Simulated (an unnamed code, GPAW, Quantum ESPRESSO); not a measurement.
# Bands by layer and vacuum level of monolayer ZrBr, part 6 of 6

Aim: the bands that angle-resolved photoemission would see on monolayer ZrBr, and the vacuum level.

unnamed code, Quantum ESPRESSO 7.5 and GPAW 26.7.0; DFT, LDA, plane-wave PAW, default files, scalar-relativistic (the session's first sound run).

So far. Step 2 (The crystal that the slab is cut from): At the Fermi level the DOS is 3.56 states/eV a cell, and on the broadened curves Zr 4d holds 89 % of the total there. Step 4 (Layer-resolved bands, DOS and potential): The largest force component on a free atom is 0.098 eV/Å. The relaxation held a dispersion term that this run leaves out, so the two needn't agree; the term doesn't enter the levels.

### 9. GPAW, plane waves

This step: DFT, LDA, PAW datasets of GPAW, plane waves, scalar-relativistic (GPAW 26.7.0).

GPAW, with its own PAW datasets and plane waves, is a further check on the main run's cell.

run.py reads:

```python
import json
import numpy as np
from ase import Atoms
from ase.parallel import paropen
from gpaw import GPAW, PW, FermiDirac, Mixer, MixerDif, setup_paths

atoms = Atoms(['Br', 'Zr', 'Zr', 'Br'],
              cell=[[3.454387, 0.0, 0.0], [-1.727194, 2.991587, 0.0], [0.0, 0.0, 21.341301]],
              scaled_positions=[[0.333333, 0.666667, 0.643654], [0.666667, 0.333333, 0.556315], [0.333333, 0.666667, 0.443685], [0.666667, 0.333333, 0.356346]],
              pbc=(True, True, True))
params = dict(mode=PW(420),
              xc='LDA',
              kpts={'size': (12, 12, 1), 'gamma': True},
              occupations=FermiDirac(0.05),
              nbands=-8,
              maxiter=200,
              txt='gs.txt',
              mixer=Mixer(0.05, 8, 80))
atoms.calc = calc = GPAW(**params)
atoms.get_potential_energy()
ef = calc.get_fermi_level()
nk, ns = len(calc.get_ibz_k_points()), calc.get_number_of_spins()
out = dict(free=atoms.get_potential_energy(force_consistent=True), ef=ef, nel=calc.get_number_of_electrons(), cell=atoms.cell[:], frac=atoms.get_scaled_positions(wrap=False),
           eig=[[calc.get_eigenvalues(k, s) for k in range(nk)] for s in range(ns)], forces=atoms.get_forces(apply_constraint=False))
out['v'] = calc.get_electrostatic_potential().mean(axis=(0, 1))
out['site_potential'] = calc.get_atomic_electrostatic_potentials()
dos = calc.dos(shift_fermi_level=False)
e = ef + np.arange(-30, 12, 0.05)
out['e'], out['dos'] = e - ef, dos.raw_dos(e, width=0.15)
kpts = [[0.333333, 0.333333, 0.0], [0.316667, 0.316667, 0.0], [0.3, 0.3, 0.0], [0.283333, 0.283333, 0.0], ..., [0.35, 0.3, 0.0]]  # list cut here
bands = calc.fixed_density(kpts=kpts, symmetry='off', txt='bands.txt', convergence={'bands': -2})
out['band_e'] = [[bands.get_eigenvalues(k, s) for k in range(len(kpts))] for s in range(ns)]
bands.write('bands.gpw', mode='all')
with paropen('out.json', 'w') as f:
    json.dump(out, f, default=lambda a: a.tolist())
```

Command:

```console
$ OMP_NUM_THREADS=1 mpirun -n 8 gpaw python run.py > run.log
```

Numbers of over 12 decimals in the logs are rounded to 6 here.

Log:

```text
__  _  _
 | _ |_)|_||  |
 |__||  | ||/\| - 26.7.0

units:  Angstrom and eV
cores:  8
OpenMP: True

Versions:

Paths:

Git-hashes:

OMP_NUM_THREADS: 1

Environment variables:
  GPAW_CPUPY:          False
  GPAW_DEBUG:          False
  GPAW_MPI_BACKEND:    cgpaw
  GPAW_MPI_OPTIONS:    None
  GPAW_NO_C_EXTENSION: False
  GPAW_NO_GPU_MPI:     False
  GPAW_TRACE:          False
  GPAW_USE_GPUS:       False

Input parameters:
  mode=PW(ecut=420.0),
  kpts=MonkhorstPack(size=(12, 12, 1), gamma=True),
  maxiter=200,
  mixer=Pulay(name='pulay', nmaxold=8, beta=0.05, weight=80, sigma=0.015, g_ss=None),
  nbands=-8,
  occupations=Occupations(name='fermi-dirac', width=0.05, fixmagmom=False),
  xc=XC(name='LDA')

Diagonalizing LCAO Hamiltonian
Converting LCAO to pw mode

        Br

           Zr

        Zr

           Br

Atoms  # Å, Bohr magnetons
|   | symbol |         x |        y |         z |    initial magnetic moments |
|---|--------|-----------|----------|-----------|-----------------------------|
| 0 |     Br | -0.000002 | 1.994392 | 13.736414 | ( 0.0000,  0.0000,  0.0000) |
| 1 |     Zr |  1.727195 | 0.997195 | 11.872486 | ( 0.0000,  0.0000,  0.0000) |
| 2 |     Zr | -0.000002 | 1.994392 |  9.468815 | ( 0.0000,  0.0000,  0.0000) |
| 3 |     Br |  1.727195 | 0.997195 |  7.604887 | ( 0.0000,  0.0000,  0.0000) |

Unit cell  # Å
| periodic |         x |        y |         z |   lengths |     angles |
|----------|-----------|----------|-----------|-----------|------------|
|      yes |  3.454387 | 0.000000 |  0.000000 |  3.454387 |  90.000000 |
|      yes | -1.727194 | 2.991587 |  0.000000 |  3.454387 |  90.000000 |
|      yes |  0.000000 | 0.000000 | 21.341301 | 21.341301 | 120.000006 |

Number of symmetries: 2
Symmetry operations  # r_c * U_cc + t_c -> r_c
|   | kind |            matrix            |
|---|------|------------------------------|
| 0 |  E   |  1, 0, 0,  0, 1, 0,  0, 0, 1 |
| 1 |  i   | -1, 0, 0,  0,-1, 0,  0, 0,-1 |

BZ-sampling:
  Number of BZ points: 144
  Number of IBZ points: 74

  Monkhorst-Pack size: [12, 12, 1]
  Monkhorst-Pack shift: [0.041667, 0.041667, 0.0]

K-points  # in reciprocal-cell coordinates
|     |                                coordinates |     weight |
|-----|--------------------------------------------|------------|
|   0 | ( -0.00000000,  -0.00000000,   0.00000000) | 0.00694444 |
|   1 | ( -0.00000000,   0.08333333,   0.00000000) | 0.01388889 |
|   2 | ( -0.00000000,   0.16666667,   0.00000000) | 0.01388889 |
|   3 | ( -0.00000000,   0.25000000,   0.00000000) | 0.01388889 |
|   4 | ( -0.00000000,   0.33333333,   0.00000000) | 0.01388889 |
|   5 | ( -0.00000000,   0.41666667,   0.00000000) | 0.01388889 |
|   6 | ( -0.00000000,   0.50000000,   0.00000000) | 0.00694444 |
|   7 | (  0.08333333,  -0.41666667,   0.00000000) | 0.01388889 |
|   8 | (  0.08333333,  -0.33333333,   0.00000000) | 0.01388889 |
|   9 | (  0.08333333,  -0.25000000,   0.00000000) | 0.01388889 |
| ... |                                            |            |
|  73 | (  0.50000000,   0.50000000,   0.00000000) | 0.00694444 |

Plane wave coefficients: 4339
Cutoff: 420.0 eV

Spin-components: 1 (collinear spins)
Bands:           27
Projectors:      22
Spin-degeneracy: 2
Datatype:        complex128

  Storage: CPU
  Wave functions: 136_535_328 bytes (17_066_916 per core)
  Projectors: 121_364_736 bytes (15_170_592 per core)

Parallelization:
  kpt:    8
  domain: 1
  band:   1

Density:
  Valence electrons: 38.0
  Components: 1
  Grid points: [ 18  18 105]
  Charge: 0.0  # |e|

Potential:
  Grid points: [ 18  18 105]

species:
  Br:
    name:    Bromine
    Z:       35.0
    valence: 7
    core:    28
    charge:  0.0  # [|e|]
    file:    Br.LDA.gz
    compensation charges:
      type: gauss
      rc: 0.35  # [Å]
      lmax: 2
    cutoffs:
      filter: 1.98  # [Å]
      core: 2.38  # [Å]
    projectors
    | kind |    occ | energy [eV] | rcut [Å] |
    |------|--------|-------------|----------|
    |   4s |  2.000 |     -20.306 |    1.111 |
    |   4p |  5.000 |      -8.003 |    1.111 |
    |    s |        |       6.906 |    1.111 |
    |    p |        |      19.208 |    1.111 |
    |    d |        |       0.000 |    1.111 |

    Using partial waves for Br as LCAO basis

  Zr:
    name:    Zirconium
    Z:       40.0
    valence: 12
    core:    28
    charge:  0.0  # [|e|]
    file:    Zr.LDA.gz
    compensation charges:
      type: gauss
      rc: 0.40  # [Å]
      lmax: 2
    cutoffs:
      filter: 2.39  # [Å]
      core: 1.59  # [Å]
    projectors
    | kind |    occ | energy [eV] | rcut [Å] |
    |------|--------|-------------|----------|
    |   4s |  2.000 |     -54.491 |    1.323 |
    |   5s |  2.000 |      -4.587 |    1.323 |
    |   4p |  6.000 |     -32.510 |    1.334 |
    |   5p |  0.000 |      -1.548 |    1.334 |
    |   4d |  2.000 |      -3.736 |    1.244 |
    |    d |        |      23.475 |    1.244 |

    Using partial waves for Zr as LCAO basis

Reference energy: -337198.214168  # eV

eigensolver:
  PPCG
  Converge bands: occupied
  niter=2

density mixing:
  Pulay-Mixer
  Linear mixing parameters: 0.05
  Old densities: 8
  Fourier metric: weight=80, sigma=0.015

occupation numbers:
  Fermi-Dirac:
    width: 0.0500  # eV

poisson solver:
  ecut: 3360.0  # eV

xc functional:
  name: None

convergence criteria:
- Maximum [total energy] change in last 3 cyles: 0.0005 eV / valence electron
- Maximum integral of absolute [dens]ity change: 0.0001 electrons / valence electron
- Maximum integral of absolute [eigenst]ate change: 4e-08 eV^2 / valence electron
maximum number of iterations: 200

SCF iterations
|iter     |      energy | eigst |  dens |
|---------|-------------|-------|-------|
|iter:   1|  -25.813233 | -0.12 |       |
|iter:   2|  -25.207081 | -1.43 | -1.19 |
|iter:   3|  -24.604145 | -1.37 | -1.27 |
|iter:   4|  -24.502739 | -1.75 | -1.46 |
|iter:   5|  -24.437672 | -2.07 | -1.65 |
|iter:   6|  -24.438854 | -2.92 | -1.94 |
|iter:   7|  -24.436165c| -2.45 | -2.06 |
|iter:   8|  -24.436039c| -3.24 | -2.44 |
|iter:   9|  -24.435436c| -3.45 | -2.65 |
|iter:  10|  -24.435462c| -5.27 | -3.05 |
|iter:  11|  -24.435235c| -4.56 | -3.07 |
|iter:  12|  -24.435235c| -6.49 | -4.03c|
|iter:  13|  -24.435235c| -6.83 | -4.06c|
|iter:  14|  -24.435235c| -7.47c| -4.28c|

Converged in 14 steps
Energy contributions relative to reference atoms: (reference = -337198.214168)

Energy contributions:
  Kinetic:          18.682781
  Coulomb:         -19.516026
  Zero:              0.456599
  External:          0.000000
  Xc:              -24.048072
  Entropy:          -0.021035
  Spinorbit:         0.000000
  ----------------------------
  Free energy:     -24.445753
  Extrapolated:    -24.435235

dipole moment: (-0.000002, -0.000004, -0.000028)  # |e|*Ang

Fermi level: 0.737
Eigenvalues  # (at kpt = [-0.000, -0.000, 0.000])
| band index |      eig [eV] | occ [0-2] |
|------------|---------------|-----------|
|          0 |       -48.282 |     2.000 |
|        ... |               |           |
|         10 |        -5.446 |     2.000 |
|         11 |        -5.059 |     2.000 |
|         12 |        -2.377 |     2.000 |
|         13 |        -2.377 |     2.000 |
|         14 |        -2.291 |     2.000 |
|         15 |        -2.291 |     2.000 |
|         16 |        -1.364 |     2.000 |
|         17 |        -0.715 |     2.000 |
|         18 |         1.220 |     0.000 |
|         19 |         1.220 |     0.000 |
|         20 |         1.636 |     0.000 |
|         21 |         1.746 |     0.000 |
|         22 |         1.746 |     0.000 |
|         23 |         3.531 |     0.000 |
|         24 |         3.531 |     0.000 |
|         25 |         3.752 |     0.000 |
|         26 |         3.752 |     0.000 |

No gap
No difference between direct/indirect transitions

Forces  # eV/Ang
|        x |        y |        z |
|----------|----------|----------|
|  0.00001 | -0.00001 |  0.08192 |  # Br   0
| -0.00002 |  0.00001 |  0.05969 |  # Zr   1
|  0.00002 | -0.00001 | -0.05969 |  # Zr   2
| -0.00001 |  0.00001 | -0.08192 |  # Br   3

```

This step gave:

| Item | Value |
| --- | --- |
| free energy | -24.45 eV |
| Fermi energy | 0.7371 eV |
| work function, upper face | 4.286 eV |
| work function, lower face | 4.286 eV |
| DOS at the Fermi level | 2.458 states/eV/cell |

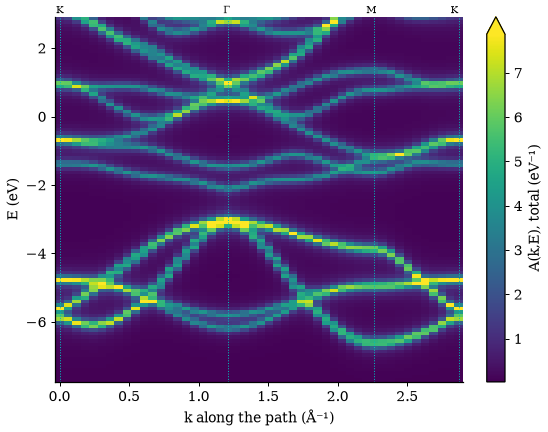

A(k,E), total over k along the path and E. Zero: Fermi level.

Peaks of A(k,E) at the labelled points: for each region the eleven nearest the zero at most, each over 6 % of that point's highest, and the highest may be left out; weight and spread sum the levels within three half widths or 0.3 eV, so near peaks share levels. Peaks of the spectral function, the first 40 of 63 rows:

```tsv
point	weight on	E (eV)	A (1/eV)	weight near the peak	rms spread of levels (eV)
K	total	-5.88	7.263	4	0.145
K	total	-5.6	8.63	3	0.118
K	total	-4.78	8.03	2	0
K	total	-1.38	4.107	1	0
K	total	-0.68	8.001	2	0
K	total	0.94	6.17	2	0.044
K	top	-5.88	3.526	1.946	0.145
K	top	-5.6	4.202	1.464	0.118
K	top	-4.78	3.721	0.927	0
K	top	-1.38	0.321	0.076	0
K	top	-0.68	0.882	0.219	0
K	top	0.92	1.569	0.504	0.044
K	middle	-4.78	0.588	0.146	0
K	middle	-1.38	3.465	0.848	0
K	middle	-0.68	6.238	1.562	0
K	middle	0.96	3.102	0.993	0.044
Γ	total	-6.18	4.154	1	0
Γ	total	-5.8	4.155	1	0
Γ	total	-3.08	12.39	4	0.043
Γ	total	-2.1	4.167	1	0
Γ	total	-1.46	4.074	1	0
Γ	total	0.48	8.294	2	0
Γ	total	1	9.604	3	0.052
Γ	total	2.8	7.956	2	0
Γ	top	-6.18	1.572	0.376	0
Γ	top	-5.8	1.772	0.429	0
Γ	top	-3.06	5.817	1.881	0.043
Γ	top	-2.1	0.846	0.195	0
Γ	top	-1.46	0.864	0.21	0
Γ	top	0.48	1.471	0.352	0
Γ	top	1	1.814	0.593	0.054
Γ	top	2.8	2.054	0.517	0
Γ	middle	-6.18	1.011	0.247	0
Γ	middle	-5.8	0.611	0.142	0
Γ	middle	-3.1	0.798	0.238	0.042
Γ	middle	-2.1	2.475	0.609	0
Γ	middle	-1.46	2.345	0.58	0
Γ	middle	0.48	5.352	1.297	0
Γ	middle	1	5.975	1.814	0.05
Γ	middle	2.8	3.848	0.967	0
```

The planar mean, electrostatic potential oscillates, so the rows of the table below give means over windows of 2 Å about each position, cut where the curve ends. Its maxima inside the range that stand out by 2 % of the span (Å: eV): 8.4: -3.76, 10.7: -0.0820, 12.9: -3.76. Its minima: 7.6: -16.4, 9.5: -19.2, 11.9: -19.2, 13.7: -16.4.

From the Fermi level. The planar mean, electrostatic potential by z; means over each step:

```tsv
z (Å)	planar mean, electrostatic potential (eV)
0	4.29
2	4.29
4	4.28
6	3.06
8	-9.03
10	-8.79
12	-10.5
14	-6.73
16	4.13
18	4.29
20	4.29
```

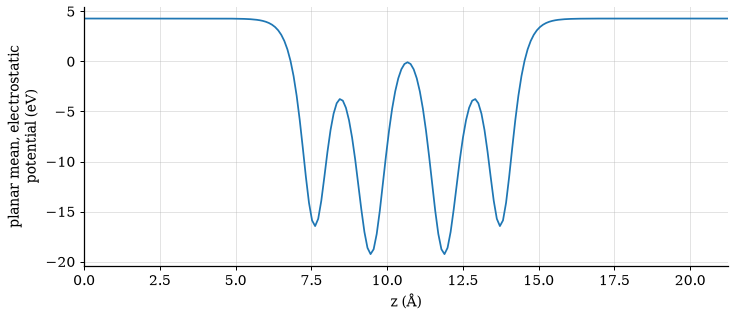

Planar mean, electrostatic potential, plotted against z.

The DOS has structure finer than the step of the table below, so its rows give means over 1 eV, whole bins alone (the curve runs from -18.3 to 2.5 eV). Peaks (eV: height): -16.3: 7.50, -6.1: 4.04, -5.0: 8.13, -3.9: 3.56, -1.0: 4.5, 0.9: 4.98.

DOS against E, zero at the Fermi level; means over each step:

```tsv
E (eV)	DOS (states/eV/cell)
-17	1.57
-16	2.43
-15	0
-14	0
-13	0
-12	0
-11	0
-10	0
-9	0
-8	0
-7	0.338
-6	3.19
-5	4.89
-4	2.67
-3	0.909
-2	1.46
-1	3.84
0	1.83
1	3.31
2	1.84
```

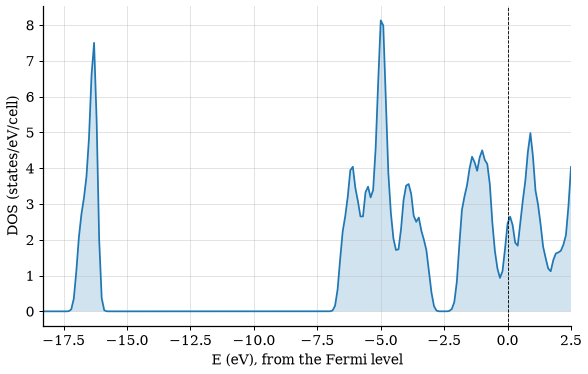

DOS, plotted against E.

Levels are drawn here with a half width of 0.08 eV, so heights of A(k,E) don't compare between steps with other widths.

### 10. The programs side by side

Same cell, functional and SCF mesh; potentials, basis and cutoffs are each program's own. Levels count from each run's own zero.

```tsv
quantity	unnamed code	QE	GPAW
work function, upper face (eV)	4.29	4.29	4.29
level at K (eV)	-1.38	-1.39	-1.38
level at K (eV)	-0.69	-0.69	-0.69
level at K (eV)	0.91	0.91	0.91
level at K (eV)	0.99	0.99	0.99
level at Γ (eV)	-1.45	-1.46	-1.45
level at Γ (eV)	0.48	0.48	0.48
level at Γ (eV)	0.90	0.90	0.90
level at Γ (eV)	1.01	1.01	1.01
level at M (eV)	-1.24	-1.25	-1.24
level at M (eV)	-1.11	-1.12	-1.11
level at M (eV)	0.77	0.77	0.77
level at M (eV)	1.35	1.35	1.34
```

### 11. Results

```yaml
work_function: 4.29 eV
zr_4d_centre_of_the_filled_part_above_minus_10_ev_from_the_plotted_curve_layer_3: -1.98 eV
```

What this shows: The Fermi level of monolayer ZrBr lies 4.29 eV below the vacuum. At 21.2 eV the valence spectrum has its highest listed peaks within 10.8 eV at 0.1 eV (Zr 4d), 1.0 eV (Zr 4d), 3.9 eV (Br 4p), 5.0 eV (Br 4p) and 6.0 eV (Br 4p). At 1486.7 eV the valence spectrum has its highest listed peaks within 13 eV at 1.0 eV (Zr 4d), 4.0 eV (Br 4p), 5.0 eV (Br 4p) and 6.0 eV (Br 4p), and the deeper Zr 4p line at 27.1 eV is higher still (without the spin–orbit splitting that a measurement shows). The shell named is the one with most of the intensity, cross sections included, not always the one with most states there. In the main run, from 1486.7 eV towards hard X-rays the Br 4s share grows by 10 points, as its cross section falls more slowly with photon energy than those of the shells it gains on. The plane-wave programs agree on the work function, upper face to 0.01 eV. Over the 12 levels in this table, those of QE differ from the unnamed code's by 0.002 eV on average and 0.004 eV at most, matching each to the nearest level within 0.3 eV. Over the 12 levels in this table, those of GPAW differ from the unnamed code's by 0.002 eV on average and 0.004 eV at most, matching each to the nearest level within 0.3 eV. The structure comes from a computed Materials Project entry, not from a measurement. The in-plane lattice is the parent's, not this functional's own. Small or evenly spaced maxima in the DOS and spectra can be ripples of the k-mesh.

[Logs are printed without paths, hosts, clocks, repeated set-up lines and the standing remarks that a program may print on its own settings, such as how far it seeks lower states.]

[Hosts, paths, dates, database ids (printed as entryN), source tags and the programs' standing remarks are cut or masked in the printed files.]

[Maps of the electrostatic potential energy from the unnamed code leave out the sawtooth potential of an applied field or a dipole correction, so their vacuum need not be flat; work functions include it.]
